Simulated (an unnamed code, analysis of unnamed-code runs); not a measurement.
## Migration in Li9S3N (Pm-3m): V_Li hop (2.7 Å), charge −1

How high is the barrier when Li changes place in Li9S3N (Pm-3m)? The case: V_Li hop (2.7 Å), charge −1, in a cell of 52 host atoms with 1 Li taken out.

Main program and level: unnamed code; plane-wave PAW DFT, PBEsol; relaxation of all atoms of a defect supercell at fixed charge in a uniform background.

## Step 1: Set-up

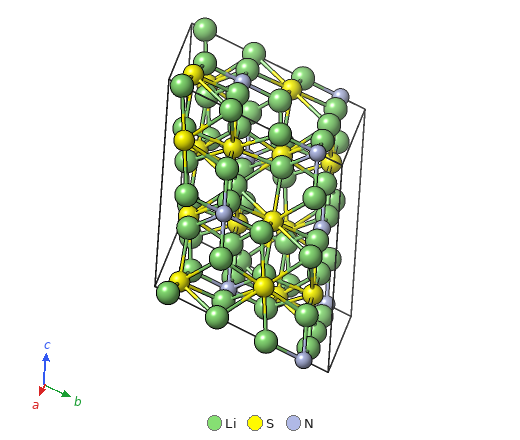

The starting structure, seen slightly off an axis (lithium green, sulfur yellow, nitrogen light blue). Some periodic images of atoms are drawn too.

The cell holds 51 atoms: 35 Li, 12 S and 4 N. Cell: a = 9.448 Å, b = 9.448 Å, c = 9.448 Å, α = 109.5°, β = 109.5°, γ = 109.5°. It derives from Li9S3N (space group Pm-3m). Nearest the centre at fractional (0.500, 0.642, 0.500): Li27 at 1.34 Å, S45 at 2.24 Å, S43 at 2.24 Å, S39 at 2.24 Å, Li35 at 2.56 Å, Li11 at 2.56 Å, Li17 at 2.56 Å, Li18 at 3.32 Å. The cell carries charge −1.

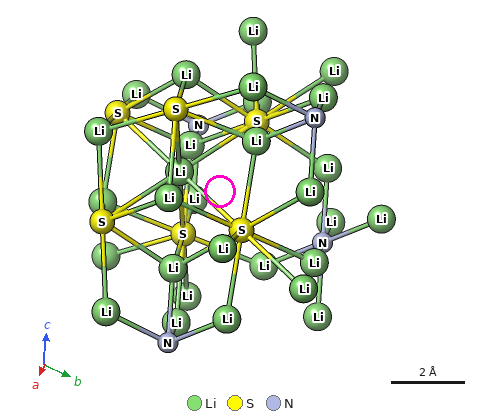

The atoms within 5 Å of the centre. A ring marks the middle of the ideal hop wherever no atom is near it.

As a file:

```xyz
51
Lattice="-5.4547 5.4547 5.4547 5.4547 -5.4547 5.4547 5.4547 5.4547 -5.4547" Properties=species:S:1:pos:R:3 pbc="T T T"
Li    4.2713    1.1835   -1.1835
Li    4.2713   -4.2713    4.2713
Li   -1.1835    1.1835    4.2713
Li    1.1835    1.1835    1.1835
Li    6.6382    1.1835    1.1835
Li    1.1835    6.6382    1.1835
Li    1.1835    1.1835    6.6382
Li    4.2713    4.2713   -1.1835
Li    4.2713   -1.1835    4.2713
Li   -1.1835    4.2713    4.2713
Li    4.2713    4.2713    4.2713
Li    1.1835   -1.1835    1.1835
Li    6.6382   -1.1835    1.1835
Li    1.1835    4.2713    1.1835
Li    1.1835   -1.1835    6.6382
Li   -1.1835    1.1835    1.1835
Li    4.2713    1.1835    1.1835
Li   -1.1835    6.6382    1.1835
Li   -1.1835    1.1835    6.6382
Li    4.2713    4.2713   -4.2713
Li    4.2713   -1.1835    1.1835
Li   -1.1835    4.2713    1.1835
Li    4.2713    4.2713    1.1835
Li    2.7274    2.7274   -2.7274
Li    2.7274   -2.7274    2.7274
Li   -2.7274    2.7274    2.7274
Li    2.7274    2.7274    2.7274
Li    1.1835    4.2713   -1.1835
Li    1.1835   -1.1835    4.2713
Li   -4.2713    4.2713    4.2713
Li    1.1835    4.2713    4.2713
Li    1.1835    1.1835   -1.1835
Li    6.6382    1.1835   -1.1835
Li    1.1835    6.6382   -1.1835
Li    1.1835    1.1835    4.2713
S     2.7274    2.7274    0.0000
S     2.7274   -2.7274    5.4547
S    -2.7274    2.7274    5.4547
S     2.7274    2.7274    5.4547
S     5.4547    2.7274   -2.7274
S     5.4547   -2.7274    2.7274
S     0.0000    2.7274    2.7274
S     5.4547    2.7274    2.7274
S     2.7274    5.4547   -2.7274
S     2.7274    0.0000    2.7274
S    -2.7274    5.4547    2.7274
S     2.7274    5.4547    2.7274
N     0.0000    0.0000    0.0000
N     5.4547    0.0000    0.0000
N     0.0000    5.4547    0.0000
N     0.0000    0.0000    5.4547
```

The cell's shortest repeat is 9.4 Å.

## Step 2: Relaxation of the start point, charge −1

A barrier is counted from a minimum, so both ends are relaxed first. Small random displacements break the symmetry of the ideal sites, so that the defect can distort if it gains by it. The charge of −1 is set by the electron count, and a uniform background keeps the cell neutral.

File qm1.start/input.yaml:

```yaml
crystal:
  lattice:
    - [-5.45472802, 5.45472802, 5.45472802]
    - [5.45472802, -5.45472802, 5.45472802]
    - [5.45472802, 5.45472802, -5.45472802]
  atoms:
    - { symbol: Li, position: [0.0, 0.28303726, 0.5] }
    - { symbol: Li, position: [0.0, 0.78303726, 0.0] }
    - { symbol: Li, position: [0.5, 0.28303726, 0.0] }
    - { symbol: Li, position: [0.21696274, 0.21696274, 0.21696274] }
    - { symbol: Li, position: [0.21696274, 0.71696274, 0.71696274] }
    - { symbol: Li, position: [0.71696274, 0.21696274, 0.71696274] }
    - { symbol: Li, position: [0.71696274, 0.71696274, 0.21696274] }
    - { symbol: Li, position: [0.28303726, 0.28303726, 0.78303726] }
    - { symbol: Li, position: [0.28303726, 0.78303726, 0.28303726] }
    - { symbol: Li, position: [0.78303726, 0.28303726, 0.28303726] }
    - { symbol: Li, position: [0.78303726, 0.78303726, 0.78303726] }
    - { symbol: Li, position: [0.0, 0.21696274, 0.0] }
    - { symbol: Li, position: [0.0, 0.71696274, 0.5] }
    - { symbol: Li, position: [0.5, 0.21696274, 0.5] }
    - { symbol: Li, position: [0.5, 0.71696274, 0.0] }
    - { symbol: Li, position: [0.21696274, 0.0, 0.0] }
    - { symbol: Li, position: [0.21696274, 0.5, 0.5] }
    - { symbol: Li, position: [0.71696274, 0.0, 0.5] }
    - { symbol: Li, position: [0.71696274, 0.5, 0.0] }
    - { symbol: Li, position: [0.0, 0.0, 0.78303726] }
    - { symbol: Li, position: [0.0, 0.5, 0.28303726] }
    - { symbol: Li, position: [0.5, 0.0, 0.28303726] }
    - { symbol: Li, position: [0.5, 0.5, 0.78303726] }
    - { symbol: Li, position: [0.0, 0.0, 0.5] }
    - { symbol: Li, position: [0.0, 0.5, 0.0] }
    - { symbol: Li, position: [0.5, 0.0, 0.0] }
    - { symbol: Li, position: [0.5, 0.5, 0.5] }
    - { symbol: Li, position: [0.28303726, 0.0, 0.5] }
    - { symbol: Li, position: [0.28303726, 0.5, 0.0] }
    - { symbol: Li, position: [0.78303726, 0.0, 0.0] }
    - { symbol: Li, position: [0.78303726, 0.5, 0.5] }
    - { symbol: Li, position: [0.0, 0.0, 0.21696274] }
    - { symbol: Li, position: [0.0, 0.5, 0.71696274] }
    - { symbol: Li, position: [0.5, 0.0, 0.71696274] }
    - { symbol: Li, position: [0.5, 0.5, 0.21696274] }
    - { symbol: S, position: [0.25, 0.25, 0.5] }
    - { symbol: S, position: [0.25, 0.75, 0.0] }
    - { symbol: S, position: [0.75, 0.25, 0.0] }
    - { symbol: S, position: [0.75, 0.75, 0.5] }
    - { symbol: S, position: [0.0, 0.25, 0.75] }
    - { symbol: S, position: [0.0, 0.75, 0.25] }
    - { symbol: S, position: [0.5, 0.25, 0.25] }
    - { symbol: S, position: [0.5, 0.75, 0.75] }
    - { symbol: S, position: [0.25, 0.0, 0.75] }
    - { symbol: S, position: [0.25, 0.5, 0.25] }
    - { symbol: S, position: [0.75, 0.0, 0.25] }
    - { symbol: S, position: [0.75, 0.5, 0.75] }
    - { symbol: "N", position: [0.0, 0.0, 0.0] }
    - { symbol: "N", position: [0.0, 0.5, 0.5] }
    - { symbol: "N", position: [0.5, 0.0, 0.5] }
    - { symbol: "N", position: [0.5, 0.5, 0.0] }
total_charge: -1
basis:
  ecutwfc: 420
  xc_grid: 2
hamiltonian:
  xc: pbesol
kpoints:
  mp_grid: { grid: [1, 1, 1] }
scf:
  occupations: { method: fixed }
  max_iter: 100
output:
  forces: true
relax:
  f_tol: 0.02
  max_steps: 70
  random_displacement: { amplitude: 0.03, seed: 7467 }
```

Run with:

```sh
$ dft run input.yaml --threads 4 --pin off --max-ram 7536MiB --backend cpu --events-out ev --progress --plain --runs-dir out
```

Numbers of over 12 decimals in the logs are rounded to 6 here.

What it wrote:

```text
[... repeated set-up lines and file paths are left out, and long positions are rounded to six places ...]
The last accepted step is kept in <dir> (removed where the run ends without a failure and the disk answers)
Engine: dft, aarch64-unknown-linux-gnu
Pseudopotentials: kind: paw
Pseudopotential: Li, paw, valence charge 3, recommended cutoff 420 eV (normal), Li.paw
Pseudopotential: S, paw, valence charge 6, recommended cutoff 420 eV (normal), S.paw
Pseudopotential: N, paw, valence charge 5, recommended cutoff 420 eV (normal), N.paw
Functional definition: PBEsol
  exchange = pbesol_x
  correlation = pbesol_c
Crystal: 51 atoms, lattice volume = 649.201 Å³
Basis set: ecut = 420 eV, 12695 PW (Γ), exchange–correlation on 128×128×128 points (8 copies of the dense FFT grid, shifted against one another)
Bands: 150, of which v1, the nominal top of the filled ones, is band 99 counted from 1 (98 counted from 0)
Symmetry: 1 space group operations
k-points: 1
Non-local potential: Li, projectors of the file, l = 0: 3, l = 1: 2, l = 2: 1
Non-local potential: S, projectors of the file, l = 0: 2, l = 1: 2, l = 2: 2
Non-local potential: N, projectors of the file, l = 0: 2, l = 1: 2, l = 2: 1
PAW form: soft (Blöchl's): semilocal exchange-correlation on the pseudo side does not see the compensation charge
PAW frozen core: S, regenerated for the run's functional, and the local potential with it (the file was generated under x = pbe(κ = 0.804, μ = 0.219515), c = pbe(β = 0.066725))
PAW frozen core: N, regenerated for the run's functional, and the local potential with it (the file was generated under x = pbe(κ = 0.804, μ = 0.219515), c = pbe(β = 0.066725))
PAW one-centre angular grid: Li, 110 points (default); XC on 64 Gauss nodes
PAW one-centre angular grid: S, 110 points (default); XC on 64 Gauss nodes
PAW one-centre angular grid: N, 110 points (default); XC on 64 Gauss nodes
Initial density: superposition of atomic densities (neutral atoms scaled as one to the charged cell's electrons: chi_scale 0, normalization atom), corrected by the library's trained network
Initial wavefunctions: pseudopotential atomic-orbital guess
Functional: x = pbesol(κ = 0.804, μ = 0.123457), c = pbesol(β = 0.046)
SCF iter   1: F=—  HF=-19285.463658 eV  |F-HF|=—  |Δ(HF+E_count)|=         —  Δρ=8.31e-3  dr2=4.34e-1  ethr=1.77e-3  ⟨swp⟩=5.0  Hψ=511  notcnv=0  defer=48
preconditioner: auto → Resta (q_TF=auto, 2.238 Å⁻¹)  ε∞=3.3  [insulator: Δε(μ)=1.705 eV  Ē_g=10.965 eV  n_scr=134 (ndim 8)  ℏωp=16.5 eV  f_vac=0.000  ε∞_Penn≈3.3]
SCF iter   2: F=—  HF=-19285.350641 eV  |F-HF|=—  |Δ(HF+E_count)|=   1.13e-1  Δρ=3.54e-3  dr2=7.50e-2  ethr=2.19e-4  ⟨swp⟩=2.0  Hψ=212  notcnv=0  defer=49
SCF iter   3: F=—  HF=-19285.332142 eV  |F-HF|=—  |Δ(HF+E_count)|=   1.85e-2  Δρ=1.87e-3  dr2=2.11e-2  ethr=3.79e-5  ⟨swp⟩=2.0  Hψ=157  notcnv=0  defer=23
automatic band count: iteration 3 solves 124 bands in place of 150: the levels show a gap, and the empty bands left out lie too high to hold charge; the band table lists the bands solved (type scf.n_extra_bands for more)
SCF iter   4: F=—  HF=-19285.327164 eV  |F-HF|=—  |Δ(HF+E_count)|=   4.98e-3  Δρ=3.53e-4  dr2=9.66e-4  ethr=1.07e-5  ⟨swp⟩=2.0  Hψ=157  notcnv=0  defer=23
SCF iter   5: F=—  HF=-19285.327343 eV  |F-HF|=—  |Δ(HF+E_count)|=   1.79e-4  Δρ=2.14e-4  dr2=3.85e-4  ethr=4.88e-7  ⟨swp⟩=3.0  Hψ=174  notcnv=0  defer=23
SCF iter   6: F=—  HF=-19285.327291 eV  |F-HF|=—  |Δ(HF+E_count)|=   5.17e-5  Δρ=7.34e-5  dr2=3.34e-5  ethr=1.94e-7  ⟨swp⟩=3.0  Hψ=153  notcnv=0  defer=23
SCF iter   7: F=-19285.327294 eV  HF=-19285.327293 eV  |F-HF|=9.53e-7  |Δ(HF+E_count)|=   1.33e-6  Δρ=1.75e-5  dr2=2.00e-6  ethr=5.05e-9  ⟨swp⟩=5.0  Hψ=355  notcnv=0
SCF 1 converged in 7 iterations: F = -19285.327294 eV  dr2 = 2.00e-6
  greatest PAW one-centre occupation: 1.000 electrons in one spin orbital (limit 2), on the Li atom at site 2 (counted from 0), in its partial waves of l = 0
relax step   1: F+E_penalty+E_count = -19285.32729359 eV  Δ(F+E_penalty+E_count) = +0.000e0 eV  max|allowed force component| = 1.020e0 eV/Å  Δτ_max = 0.0000 Å  (7 SCF iters, dr2 threshold 1.00e-5 eV, accepted)
[... the SCF cycles and remarks between the steps are left out from here to the last step ...]
relax step   2: F+E_penalty+E_count = -19286.00759224 eV  Δ(F+E_penalty+E_count) = -6.803e-1 eV  max|allowed force component| = 4.834e-1 eV/Å  Δτ_max = 0.1952 Å  (5 SCF iters, dr2 threshold 6.50e-5 eV, accepted)
relax step   3: F+E_penalty+E_count = -19286.22301076 eV  Δ(F+E_penalty+E_count) = -2.154e-1 eV  max|allowed force component| = 2.391e-1 eV/Å  Δτ_max = 0.1724 Å  (5 SCF iters, dr2 threshold 1.46e-5 eV, accepted)
relax step   4: F+E_penalty+E_count = -19286.28852256 eV  Δ(F+E_penalty+E_count) = -6.551e-2 eV  max|allowed force component| = 1.343e-1 eV/Å  Δτ_max = 0.2000 Å  (5 SCF iters, dr2 threshold 1.28e-5 eV, accepted)
relax step   5: F+E_penalty+E_count = -19286.33020703 eV  Δ(F+E_penalty+E_count) = -4.168e-2 eV  max|allowed force component| = 6.903e-2 eV/Å  Δτ_max = 0.1919 Å  (6 SCF iters, dr2 threshold 4.41e-6 eV, accepted)
relax step   6: F+E_penalty+E_count = -19286.35436196 eV  Δ(F+E_penalty+E_count) = -2.415e-2 eV  max|allowed force component| = 7.918e-2 eV/Å  Δτ_max = 0.1966 Å  (7 SCF iters, dr2 threshold 1.26e-6 eV, accepted)
relax step   7: F+E_penalty+E_count = -19286.38121358 eV  Δ(F+E_penalty+E_count) = -2.685e-2 eV  max|allowed force component| = 8.213e-2 eV/Å  Δτ_max = 0.2000 Å  (7 SCF iters, dr2 threshold 1.66e-6 eV, accepted)
relax step   8: F+E_penalty+E_count = -19286.40883592 eV  Δ(F+E_penalty+E_count) = -2.762e-2 eV  max|allowed force component| = 7.382e-2 eV/Å  Δτ_max = 0.1952 Å  (7 SCF iters, dr2 threshold 6.74e-6 eV, accepted)
relax step   9: F+E_penalty+E_count = -19286.44672159 eV  Δ(F+E_penalty+E_count) = -3.789e-2 eV  max|allowed force component| = 8.895e-2 eV/Å  Δτ_max = 0.1953 Å  (7 SCF iters, dr2 threshold 4.40e-6 eV, accepted)
relax step  10: F+E_penalty+E_count = -19286.49092038 eV  Δ(F+E_penalty+E_count) = -4.420e-2 eV  max|allowed force component| = 8.837e-2 eV/Å  Δτ_max = 0.1951 Å  (7 SCF iters, dr2 threshold 6.39e-6 eV, accepted)
relax step  11: F+E_penalty+E_count = -19286.53842106 eV  Δ(F+E_penalty+E_count) = -4.750e-2 eV  max|allowed force component| = 1.255e-1 eV/Å  Δτ_max = 0.1952 Å  (6 SCF iters, dr2 threshold 7.71e-6 eV, accepted)
relax step  12: F+E_penalty+E_count = -19286.59151760 eV  Δ(F+E_penalty+E_count) = -5.310e-2 eV  max|allowed force component| = 1.566e-1 eV/Å  Δτ_max = 0.1952 Å  (5 SCF iters, dr2 threshold 1.56e-5 eV, accepted)
relax step  13: F+E_penalty+E_count = -19286.65933625 eV  Δ(F+E_penalty+E_count) = -6.782e-2 eV  max|allowed force component| = 1.067e-1 eV/Å  Δτ_max = 0.1952 Å  (5 SCF iters, dr2 threshold 2.45e-5 eV, accepted)
relax step  14: F+E_penalty+E_count = -19286.69754446 eV  Δ(F+E_penalty+E_count) = -3.821e-2 eV  max|allowed force component| = 1.199e-2 eV/Å  Δτ_max = 0.1904 Å  (6 SCF iters, dr2 threshold 5.29e-6 eV, accepted)
relax step  15: F+E_penalty+E_count = -19286.69754507 eV  Δ(F+E_penalty+E_count) = -6.172e-7 eV  max|allowed force component| = 1.204e-2 eV/Å  Δτ_max = 0.0000 Å  (4 SCF iters, accepted)
SCF iter   1: F=—  HF=-19286.697458 eV  |F-HF|=—  |Δ(HF+E_count)|=         —  Δρ=3.62e-4  dr2=8.02e-4  ethr=5.44e-6  ⟨swp⟩=3.0  Hψ=204  notcnv=0  defer=23
automatic band count: iteration 1 solves 124 bands in place of 150: the levels show a gap, and the empty bands left out lie too high to hold charge; the band table lists the bands solved (type scf.n_extra_bands for more)
SCF iter   2: F=—  HF=-19286.697366 eV  |F-HF|=—  |Δ(HF+E_count)|=   9.18e-5  Δρ=1.90e-4  dr2=2.12e-4  ethr=4.05e-7  ⟨swp⟩=2.0  Hψ=139  notcnv=0  defer=23
SCF iter   3: F=—  HF=-19286.697352 eV  |F-HF|=—  |Δ(HF+E_count)|=   1.40e-5  Δρ=7.88e-5  dr2=4.99e-5  ethr=1.07e-7  ⟨swp⟩=2.0  Hψ=192  notcnv=0  defer=21
SCF iter   4: F=—  HF=-19286.697685 eV  |F-HF|=—  |Δ(HF+E_count)|=   3.33e-4  Δρ=1.88e-5  dr2=2.73e-6  ethr=2.52e-8  ⟨swp⟩=2.0  Hψ=155  notcnv=0  defer=21
SCF iter   5: F=—  HF=-19286.697685 eV  |F-HF|=—  |Δ(HF+E_count)|=   2.02e-7  Δρ=4.01e-6  dr2=1.17e-7  ethr=1.38e-9  ⟨swp⟩=2.0  Hψ=192  notcnv=0  defer=21
SCF iter   6: F=-19286.697685 eV  HF=-19286.697685 eV  |F-HF|=6.37e-10  |Δ(HF+E_count)|=   4.10e-8  Δρ=7.94e-7  dr2=5.01e-9  ethr=5.05e-11  ⟨swp⟩=3.0  Hψ=326  notcnv=0
SCF 16 converged in 6 iterations: F = -19286.697685 eV  dr2 = 5.01e-9
relax step  16: F+E_penalty+E_count = -19286.69768517 eV  Δ(F+E_penalty+E_count) = -1.401e-4 eV  max|allowed force component| = 1.292e-2 eV/Å  Δτ_max = 0.0251 Å  (6 SCF iters, accepted)
SCF converged after 6 iterations
Free energy (F): -19286.697685 eV
Harris-Foulkes:  -19286.697685 eV  (|F-HF|=6.37e-10)
Internal energy: -19286.697685 eV  (E = F + TS)
E sigma→0 (E₀):  -19286.697685 eV
Fermi energy:    3.615345 eV
--- Per-component energies (eV) ---
  E_band       = -2909.756766
  E_kinetic    = 2617.986290
  E_local      = -6362.521042  (includes V_loc(G=0)·N_el)
  E_nonlocal   = -634.623035
  E_hartree    = 1947.595332
  E_xc         = -1798.196492
  E_vxc        = -1881.153046  (∫ρ·V_xc dr)
  E_paw        = -8186.068172  (= ΣΔE_a)
  E_vpaw       = -544.638006  (= ΣTr[D̂ρ^β])
  E_aug_tail   = 0.000903  (compensation charges beyond the density's cutoff)
  E_ewald      = -6871.727256
  E_core_change = 0.855787  (= ΣΔE_core)
  E_smearing   = -0.000000  (= −TS)
  E_closure    = 0.000000  (closes the sum)
  E_deformation_potential = -13.791030  (in the stress; not in F)
  Σ components = -19286.697685   (vs F -19286.697685, Δ=0.00e0)
--- Forces (eV/Å), atoms counted from 1 ---
  atom   1  Li    -0.00071870    -0.00076300     0.00071685
  atom   2  Li     0.00085655    -0.00100778     0.00154471
  [... 6 atoms left out ...]
  atom   9  Li     0.00203473     0.00409921     0.00350245
  [... 1 atom left out ...]
  atom  11  Li     0.00102415    -0.00101604    -0.00238835
  [... 5 atoms left out ...]
  atom  17  Li     0.00081737     0.00234628     0.00046691
  atom  18  Li     0.00177566    -0.00338722    -0.00270967
  [... 8 atoms left out ...]
  atom  27  Li    -0.00802565     0.00991917    -0.01120394
  [... 6 atoms left out ...]
  atom  34  Li    -0.00291452    -0.00033145    -0.00035361
  atom  35  Li    -0.00053836     0.00061421    -0.00057319
  [... 3 atoms left out ...]
  atom  39  S     -0.00159762     0.00384290     0.00690563
  [... 3 atoms left out ...]
  atom  43  S      0.00063014     0.00296545     0.00240400
  [... 1 atom left out ...]
  atom  45  S     -0.00557969    -0.01037080    -0.00385303
  [... 6 atoms left out ...]
  max |Σ_I F_I| component: 2.43e-6 eV/Å
--- Relaxed structure (16 steps of the walk, 16 accepted, 0 SCFs on fresh bases) ---
  F+E_penalty+E_count = -19286.69768517 eV   max|allowed force component| = 1.292e-2 eV/Å
  atoms:
    - { symbol: Li, position: [0.001547, 0.278999, 0.500274] }
    - { symbol: Li, position: [-0.001316, 0.777517, -0.001198] }
    [... 6 atoms left out ...]
    - { symbol: Li, position: [0.283866, 0.777494, 0.283994] }
    [... 1 atom left out ...]
    - { symbol: Li, position: [0.770967, 0.765773, 0.771075] }
    [... 5 atoms left out ...]
    - { symbol: Li, position: [0.229234, 0.494925, 0.500227] }
    - { symbol: Li, position: [0.716381, -0.006269, 0.500250] }
    [... 8 atoms left out ...]
    - { symbol: Li, position: [0.500162, 0.766857, 0.500258] }
    [... 6 atoms left out ...]
    - { symbol: Li, position: [0.500138, -0.006259, 0.716466] }
    - { symbol: Li, position: [0.500136, 0.494931, 0.229446] }
    [... 3 atoms left out ...]
    - { symbol: S, position: [0.757781, 0.752550, 0.500237] }
    [... 3 atoms left out ...]
    - { symbol: S, position: [0.500044, 0.752548, 0.757988] }
    [... 1 atom left out ...]
    - { symbol: S, position: [0.242525, 0.494968, 0.242686] }
    [... 6 atoms left out ...]
```

Wall time 26 s (4 threads of Arm Neoverse V2, shared host); peak memory 0.63 GiB; 95 s of CPU time.

The steps of the relaxation:

```csv
step,energy less that of the first step (eV),largest force component (eV/Å)
1,0.0000,1.0198
2,-0.6803,0.4834
3,-0.8957,0.2391
4,-0.9612,0.1343
5,-1.0029,0.0690
6,-1.0271,0.0792
7,-1.0539,0.0821
8,-1.0815,0.0738
9,-1.1194,0.0889
10,-1.1636,0.0884
11,-1.2111,0.1255
12,-1.2642,0.1566
13,-1.3320,0.1067
14,-1.3702,0.0120
15,-1.3703,0.0120
16,-1.3704,0.0129
```

The atoms that moved most (Å, from the sites as typed, ahead of the random displacement, the mean shift of all atoms taken out):

```csv
atom,dx,dy,dz,length
Li27,1.453,-1.454,1.454,2.518
Li35,0.037,0.096,-0.096,0.141
Li11,-0.096,-0.037,-0.096,0.141
Li17,-0.096,0.096,0.037,0.141
S42,-0.115,0.032,-0.031,0.123
S36,-0.031,0.031,-0.114,0.122
S47,-0.031,0.113,-0.032,0.121
Li31,0.035,-0.035,-0.095,0.107
```

Neighbours of Li27 at the end:

```csv
atom,distance (Å)
N50,2.151
Li18,2.418
Li34,2.418
Li9,2.419
S45,2.482
S39,2.482
S43,2.484
Li11,2.960
Li35,2.960
Li17,2.961
```

Numbers from this step:

```yaml
free_energy: -19286.6977 eV
largest_move_from_the_ideal_geometry_of_this_structure_a_common_shift_of_the_far_atoms_taken_out: 2.571 Å
```

The relaxation gained 1.370 eV and ended with a largest force component of 0.013 eV/Å.

(Continued in part 2 of 2.)

[Logs are printed without paths, hosts, clocks, repeated set-up lines and the standing remarks that a program may print on its own settings, such as how far it seeks lower states.]

[Hosts, paths, dates, database ids (printed as entryN), source tags and the programs' standing remarks are cut or masked in the printed files.]
